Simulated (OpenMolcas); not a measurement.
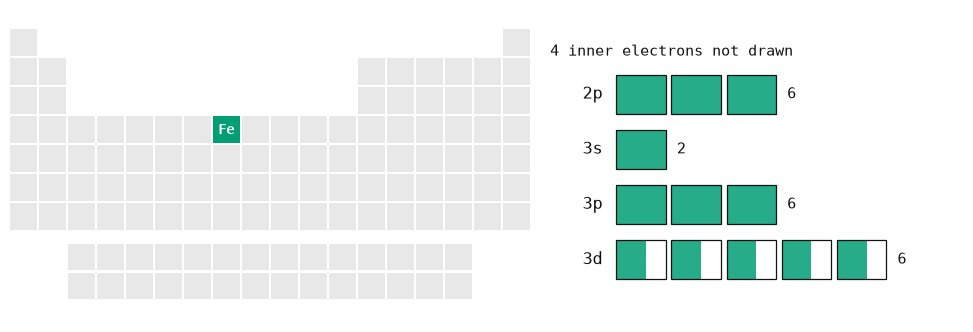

Left, the place of iron in the periodic table; right, the outer shells of the leading configuration of the lowest level: a box for each of the 2l + 1 orbitals, shaded by the share of the shell that is filled, with the electron count at the right.

# Multiconfigurational calculation for Fe²⁺ (part 1 of 2)

- system: Fe²⁺, among 8 point charges of −1.04 e at 1.98 Å, cube (Oh), whose field is part of the energies.
- method: state-averaged CASSCF, active space 6 electrons in the shell 3d, basis ANO-RCC-VTZP, DKH2 scalar Hamiltonian, spin-orbit coupling by RASSI with atomic mean-field integrals (OpenMolcas)

Input file:
```
&GATEWAY
Coord
1

Fe 0.0 0.0 0.0
Basis=ANO-RCC-VTZP
Group=XYZ
NoMove
AngMom=0.0 0.0 0.0
AMFI
XField
4 Angstrom 0
1.143154 1.143154 1.143154 -1.040000
1.143154 1.143154 -1.143154 -1.040000
1.143154 -1.143154 1.143154 -1.040000
1.143154 -1.143154 -1.143154 -1.040000
&SEWARD
&RASSCF
FileOrb=start.orb
Symmetry=1
Spin=5
nActEl=6 0 0
Inactive=3 6
Ras2=5 0
CIRoot=5 5 1
SDav=5
CIMx=300
Iter=120 100
PrWF=0.3
OrbListing=Nothing
MaxOrb=0
>>> COPY $Project.JobIph JOB001
&RASSCF
FileOrb=start.orb
Symmetry=1
Spin=3
nActEl=6 0 0
Inactive=3 6
Ras2=5 0
CIRoot=45 45 1
SDav=45
CIMx=300
Iter=120 100
PrWF=0.3
OrbListing=Nothing
MaxOrb=0
>>> COPY $Project.JobIph JOB002
&RASSCF
FileOrb=start.orb
Symmetry=1
Spin=1
nActEl=6 0 0
Inactive=3 6
Ras2=5 0
CIRoot=50 50 1
SDav=50
CIMx=300
Iter=120 100
PrWF=0.3
OrbListing=Nothing
MaxOrb=0
>>> COPY $Project.JobIph JOB003
&RASSI
NrOfJobIphs=3 5 45 50
1 2 3 4 5
1 2 3 4 5 6 7 8 9 10 11 12 13 14 15 16 17 18 19 20 21 22 23 24 25 26 27
28 29 30 31 32 33 34 35 36 37 38 39 40 41 42 43 44 45
1 2 3 4 5 6 7 8 9 10 11 12 13 14 15 16 17 18 19 20 21 22 23 24 25 26 27
28 29 30 31 32 33 34 35 36 37 38 39 40 41 42 43 44 45 46 47 48 49 50
IphNames
JOB001
JOB002
JOB003
EJob
SpinOrbit
DIPRint=1.0
SOCoupling=1000.0
Subsets=2
Property=9
'ANGMOM' 1 'ANGMOM' 2 'ANGMOM' 3 'MLTPL  1' 1 'MLTPL  1' 2 'MLTPL  1' 3
'AMFI' 1 'AMFI' 2 'AMFI' 3
SOProperty=3
'ANGMOM' 1 'ANGMOM' 2 'ANGMOM' 3
```

The file start.orb holds starting orbitals from an earlier step. A driver script formed the levels outside the program, from RASSI's spin-orbit matrix and the active-space energies, averaged over the components of each term or state.

Hardware: 1 CPU thread, shared host.

Launched with:
```bash
OMP_NUM_THREADS=1 MOLCAS_MEM=1689 MOLCAS_PROJECT=a pymolcas a.inp > a.log  # once for each step of the input, in one work folder
```

Log (extracts):
```
--- SEWARD ---
Basis set label: FE.ANO-RCC...6S5P3D2F1G.

      Electronic valence basis set:
      ------------------
      Associated Effective Charge  26.000000 au
      Associated Actual Charge     26.000000 au
      Nuclear Model: Point charge

      Shell  nPrim  nBasis  Cartesian Spherical Contaminant
         s      21       6        X
         p      15       5        X
         d      10       3                 X
         f       6       2                 X
         g       4       1                 X
                  Relativistic Douglas-Kroll-Hess integrals:
                    - DKH order of Hamiltonian: 2
                    - DKH order of Properties : 0
                  Atomic mean-field integrals
--- RASSCF ---
Wave function specifications:
      -----------------------------

      Number of closed shell electrons          18
      Number of electrons in active shells       6
      Max number of holes in RAS1 space          0
      Max nr of electrons in RAS3 space          0
      Number of inactive orbitals                9
      Number of active orbitals                  5
      Number of secondary orbitals              45
      Spin quantum number                      2.0
      State symmetry                             1
Orbital specifications:
      -----------------------

      Symmetry species                           1   2
                                                ag  au
      Frozen orbitals                            0   0
      Inactive orbitals                          3   6
      Active orbitals                            5   0
      RAS1 orbitals                              0   0
      RAS2 orbitals                              5   0
      RAS3 orbitals                              0   0
      Secondary orbitals                        22  23
      Deleted orbitals                           0   0
      Number of basis functions                 30  29
      Number of CSFs                             5
      Number of root(s) required                 5
      Iter CI   SX   CI       RASSCF       Energy    max ROT     max BLB   max BLB  Level Ln srch  Step   QN
          iter iter root      energy       change     param      element    value   shift minimum  type update
 Nr of preliminary CI iterations:   1
      Total energies have been shifted. Add                -1000.00 au
        1   1   10    0  -274.92909349    0.00E+00  -6.22E-02    5  13 1  1.59E-01*  0.87   0.00    SX    NO
        2   1   10    0  -274.96920193   -4.01E-02*  1.74E-02    5  11 2  9.30E-02*  1.01   0.00    SX    NO
        3   1    8    0  -274.97606685   -6.86E-03* -1.12E-02    4  12 1  2.50E-02*  0.98   0.00    SX    NO
        4   1    8    0  -274.97750866   -1.44E-03* -4.27E-03    6  12 2  1.11E-02*  1.00   0.00    SX    NO
        5   1    7    0  -274.97788148   -3.73E-04*  3.19E-03    4  12 1  5.46E-03*  1.00   1.76    LS   YES
        6   1    8    0  -274.97796715   -8.57E-05*  3.00E-03    5  11 2 -7.72E-03*  1.00   1.02    QN   YES
        7   1    6    0  -274.97803269   -6.55E-05* -1.17E-04    6  14 1 -2.95E-04*  1.00   0.98    QN   YES
        8   1    6    0  -274.97803282   -1.26E-07*  6.25E-05    8  16 1 -1.15E-04*  1.00   1.53    LS   YES
        9   1    6    0  -274.97803284   -1.73E-08*  3.72E-05    2  11 2  8.88E-05   1.00   1.00    QN   YES
       10   1    5    0  -274.97803286   -1.97E-08* -3.94E-05    4  12 1  3.60E-05   1.00   1.74    QN   YES
       11   1    5    0  -274.97803286   -6.52E-09  -5.87E-06    6  12 2  1.97E-05   1.00   1.10    QN   YES
      Convergence after 11 iterations
       12   1    5    0  -274.97803286   -3.06E-10  -5.87E-06    4  10 2  6.94E-06   1.00   1.10    QN   YES
      Natural orbitals and occupation numbers for root  1
      sym 1:   1.000000   1.000000   1.000000   1.000000   2.000000
      Natural orbitals and occupation numbers for root  2
      sym 1:   1.000000   1.000000   2.000000   1.000000   1.000000
      Natural orbitals and occupation numbers for root  3
      sym 1:   2.000000   1.000000   1.000000   1.000000   1.000000
::    RASSCF root number  1 Total energy:  -1274.98603673
::    RASSCF root number  2 Total energy:  -1274.98603673
::    RASSCF root number  3 Total energy:  -1274.97269695
::    RASSCF root number  4 Total energy:  -1274.97269695
::    RASSCF root number  5 Total energy:  -1274.97269695
--- RASSCF ---
Wave function specifications:
      -----------------------------

      Number of closed shell electrons          18
      Number of electrons in active shells       6
      Max number of holes in RAS1 space          0
      Max nr of electrons in RAS3 space          0
      Number of inactive orbitals                9
      Number of active orbitals                  5
      Number of secondary orbitals              45
      Spin quantum number                      1.0
      State symmetry                             1
Orbital specifications:
      -----------------------

      Symmetry species                           1   2
                                                ag  au
      Frozen orbitals                            0   0
      Inactive orbitals                          3   6
      Active orbitals                            5   0
      RAS1 orbitals                              0   0
      RAS2 orbitals                              5   0
      RAS3 orbitals                              0   0
      Secondary orbitals                        22  23
      Deleted orbitals                           0   0
      Number of basis functions                 30  29
      Number of CSFs                            45
      Number of root(s) required                45
      Iter CI   SX   CI       RASSCF       Energy    max ROT     max BLB   max BLB  Level Ln srch  Step   QN
          iter iter root      energy       change     param      element    value   shift minimum  type update
 Nr of preliminary CI iterations:   1
      Total energies have been shifted. Add                -1000.00 au
        1   1    7    0  -274.82160505    0.00E+00   6.38E-03    7  15 1 -1.80E-02*  1.00   0.00    SX    NO
        2   1    8    0  -274.82227362   -6.69E-04*  1.70E-03    6  10 2 -1.25E-02*  0.99   0.00    SX    NO
        3   1    7    0  -274.82240549   -1.32E-04*  1.37E-03    8  16 1 -2.67E-03*  0.99   0.00    SX    NO
        4   1    7    0  -274.82244133   -3.58E-05* -6.36E-04    6  10 2 -1.75E-03*  0.99   0.00    SX    NO
        5   1    7    0  -274.82245275   -1.14E-05*  7.81E-04    8  16 1 -7.78E-04*  0.99   2.23    LS   YES
        6   1    7    0  -274.82245776   -5.01E-06* -3.25E-04    6  10 2  1.28E-03*  0.99   1.00    QN   YES
        7   1    6    0  -274.82245874   -9.81E-07*  8.35E-05    7  15 1  2.59E-04*  0.99   0.89    QN   YES
        8   1    6    0  -274.82245885   -1.07E-07* -5.98E-05    7  15 1  1.02E-04*  0.99   1.72    LS   YES
        9   1    6    0  -274.82245887   -2.24E-08*  4.23E-05    8  16 1 -7.34E-05   0.99   1.00    QN   YES
       10   1    5    0  -274.82245889   -1.67E-08* -2.34E-05    7  20 1  2.96E-05   0.99   1.51    QN   YES
       11   1    5    0  -274.82245889   -3.45E-09   3.73E-06    6  10 2 -1.37E-05   0.99   1.12    QN   YES
      Convergence after 11 iterations
       12   1    5    0  -274.82245889   -1.81E-10   3.73E-06    6  10 2 -4.05E-06   0.99   1.12    QN   YES
      Natural orbitals and occupation numbers for root  1
      sym 1:   1.010779   0.454994   1.703026   1.000009   1.831192
      Natural orbitals and occupation numbers for root  2
      sym 1:   0.450566   1.009733   1.820559   1.002058   1.717085
      Natural orbitals and occupation numbers for root  3
      sym 1:   1.010110   1.000359   1.699865   0.456189   1.833478
::    RASSCF root number  1 Total energy:  -1274.88680089
::    RASSCF root number  2 Total energy:  -1274.88680089
::    RASSCF root number  3 Total energy:  -1274.88680089
::    RASSCF root number  4 Total energy:  -1274.88230978
::    RASSCF root number  5 Total energy:  -1274.88230978
::    RASSCF root number  6 Total energy:  -1274.87580355
::    RASSCF root number  7 Total energy:  -1274.87580355
::    RASSCF root number  8 Total energy:  -1274.87580355
::    RASSCF root number  9 Total energy:  -1274.87468003
::    RASSCF root number 10 Total energy:  -1274.87468003
::    RASSCF root number 11 Total energy:  -1274.87468003
::    RASSCF root number 12 Total energy:  -1274.86716167
::    RASSCF root number 13 Total energy:  -1274.86716167
::    RASSCF root number 14 Total energy:  -1274.86716167
::    RASSCF root number 15 Total energy:  -1274.86583002
::    RASSCF root number 16 Total energy:  -1274.86101612
::    RASSCF root number 17 Total energy:  -1274.86101612
::    RASSCF root number 18 Total energy:  -1274.86101612
::    RASSCF root number 19 Total energy:  -1274.85663827
::    RASSCF root number 20 Total energy:  -1274.85282800
::    RASSCF root number 21 Total energy:  -1274.85282800
::    RASSCF root number 22 Total energy:  -1274.85282800
::    RASSCF root number 23 Total energy:  -1274.85107117
::    RASSCF root number 24 Total energy:  -1274.85107117
::    RASSCF root number 25 Total energy:  -1274.85020748
::    RASSCF root number 26 Total energy:  -1274.85020748
::    RASSCF root number 27 Total energy:  -1274.85020748
::    RASSCF root number 28 Total energy:  -1274.84340387
::    RASSCF root number 29 Total energy:  -1274.84340387
::    RASSCF root number 30 Total energy:  -1274.84340387
--- RASSCF ---
Wave function specifications:
      -----------------------------

      Number of closed shell electrons          18
      Number of electrons in active shells       6
      Max number of holes in RAS1 space          0
      Max nr of electrons in RAS3 space          0
      Number of inactive orbitals                9
      Number of active orbitals                  5
      Number of secondary orbitals              45
      Spin quantum number                      0.0
      State symmetry                             1
Orbital specifications:
      -----------------------

      Symmetry species                           1   2
                                                ag  au
      Frozen orbitals                            0   0
      Inactive orbitals                          3   6
      Active orbitals                            5   0
      RAS1 orbitals                              0   0
      RAS2 orbitals                              5   0
      RAS3 orbitals                              0   0
      Secondary orbitals                        22  23
      Deleted orbitals                           0   0
      Number of basis functions                 30  29
      Number of CSFs                            50
      Number of root(s) required                50
      Iter CI   SX   CI       RASSCF       Energy    max ROT     max BLB   max BLB  Level Ln srch  Step   QN
          iter iter root      energy       change     param      element    value   shift minimum  type update
 Nr of preliminary CI iterations:   1
      Total energies have been shifted. Add                -1000.00 au
        1   1    7    0  -274.74510492    0.00E+00  -3.25E-03    7  15 1 -9.02E-03*  0.99   0.00    SX    NO
        2   1    8    0  -274.74527626   -1.71E-04* -9.14E-04    5  12 2 -6.05E-03*  0.98   0.00    SX    NO
        3   1    7    0  -274.74531137   -3.51E-05*  7.17E-04    8  16 1 -1.38E-03*  0.98   0.00    SX    NO
        4   1    7    0  -274.74532119   -9.82E-06*  3.35E-04    5  12 2 -8.66E-04*  0.98   0.00    SX    NO
        5   1    7    0  -274.74532439   -3.20E-06*  4.17E-04    8  16 1 -4.07E-04*  0.98   2.25    LS   YES
        6   1    7    0  -274.74532582   -1.42E-06* -1.83E-04    5  12 2  6.65E-04*  0.98   1.00    QN   YES
        7   1    6    0  -274.74532612   -3.00E-07* -4.53E-05    7  15 1  1.38E-04*  0.98   0.88    QN   YES
        8   1    5    0  -274.74532615   -3.02E-08*  4.19E-05    7  15 1  5.25E-05   0.98   1.67    QN   YES
        9   1    4    0  -274.74532616   -1.12E-08*  1.12E-05    7  20 1  1.70E-05   0.98   1.18    QN   YES
       10   1    5    0  -274.74532616   -1.09E-09   5.08E-06    7  20 1  8.37E-06   0.98   1.41    QN   YES
      Convergence after 10 iterations
       11   1    5    0  -274.74532616   -2.47E-10   5.08E-06    5  11 1 -3.99E-06   0.98   1.41    QN   YES
      Natural orbitals and occupation numbers for root  1
      sym 1:   0.623476   1.078616   1.726234   0.923705   1.647969
      Natural orbitals and occupation numbers for root  2
      sym 1:   0.671915   1.127056   1.647969   0.826826   1.726234
      Natural orbitals and occupation numbers for root  3
      sym 1:   0.531444   1.005414   1.927951   1.001532   1.533659
::    RASSCF root number  1 Total energy:  -1274.83581025
::    RASSCF root number  2 Total energy:  -1274.83581025
::    RASSCF root number  3 Total energy:  -1274.83554928
::    RASSCF root number  4 Total energy:  -1274.83554928
::    RASSCF root number  5 Total energy:  -1274.83554928
::    RASSCF root number  6 Total energy:  -1274.83107008
::    RASSCF root number  7 Total energy:  -1274.82726382
::    RASSCF root number  8 Total energy:  -1274.82726382
::    RASSCF root number  9 Total energy:  -1274.82726382
::    RASSCF root number 10 Total energy:  -1274.82659358
::    RASSCF root number 11 Total energy:  -1274.82562512
::    RASSCF root number 12 Total energy:  -1274.82562512
::    RASSCF root number 13 Total energy:  -1274.82562512
::    RASSCF root number 14 Total energy:  -1274.82008936
::    RASSCF root number 15 Total energy:  -1274.82008936
::    RASSCF root number 16 Total energy:  -1274.82008936
::    RASSCF root number 17 Total energy:  -1274.81563939
::    RASSCF root number 18 Total energy:  -1274.81563939
::    RASSCF root number 19 Total energy:  -1274.80796282
::    RASSCF root number 20 Total energy:  -1274.80796282
::    RASSCF root number 21 Total energy:  -1274.80796282
::    RASSCF root number 22 Total energy:  -1274.80596419
::    RASSCF root number 23 Total energy:  -1274.78582904
::    RASSCF root number 24 Total energy:  -1274.78485223
::    RASSCF root number 25 Total energy:  -1274.78485223
::    RASSCF root number 26 Total energy:  -1274.77387035
::    RASSCF root number 27 Total energy:  -1274.77387035
::    RASSCF root number 28 Total energy:  -1274.77387035
::    RASSCF root number 29 Total energy:  -1274.74742939
::    RASSCF root number 30 Total energy:  -1274.74742939
```

(Continued in part 2.) Outcome of the run: converged.

The OpenMolcas run behind this took 22 s of wall time on one thread (processor not recorded).
